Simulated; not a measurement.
# Free energy of KCl against volume

Sylvite (KCl) in the cubic space group Fm3̄m. Phonons at six volumes (LDA) give the vibrational free energy that is added to the static energy. Triangles mark the minima; the curves are shifted so that they don't overlap.

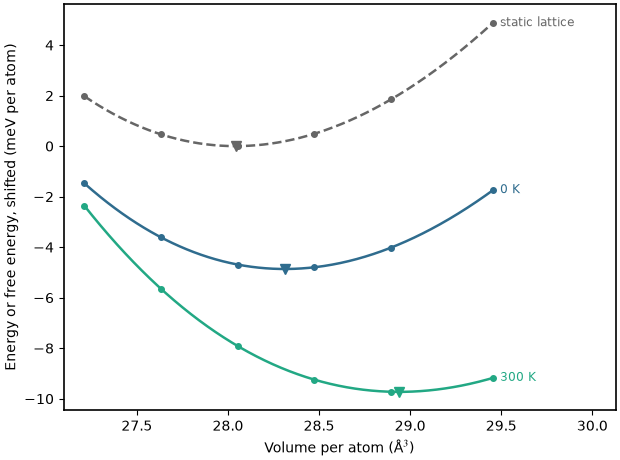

Zero-point vibrations alone move the best volume from 28.04 to 28.31 Å³ per atom, by 0.96 %. At 300 K the minimum lies at 28.94 Å³, 2.2 % above that at 0 K. Where phonons soften on expansion, a larger volume gains entropy, and with temperature that outweighs the elastic cost.

Values given without a source come from calculations.

Run time: 49 s on 4 threads of Arm Neoverse V2, shared host (DFPT phonons, LDA, KCl, 2 atoms, k-mesh 8×8×8, cutoff 420 eV, q-mesh 4×4×4).
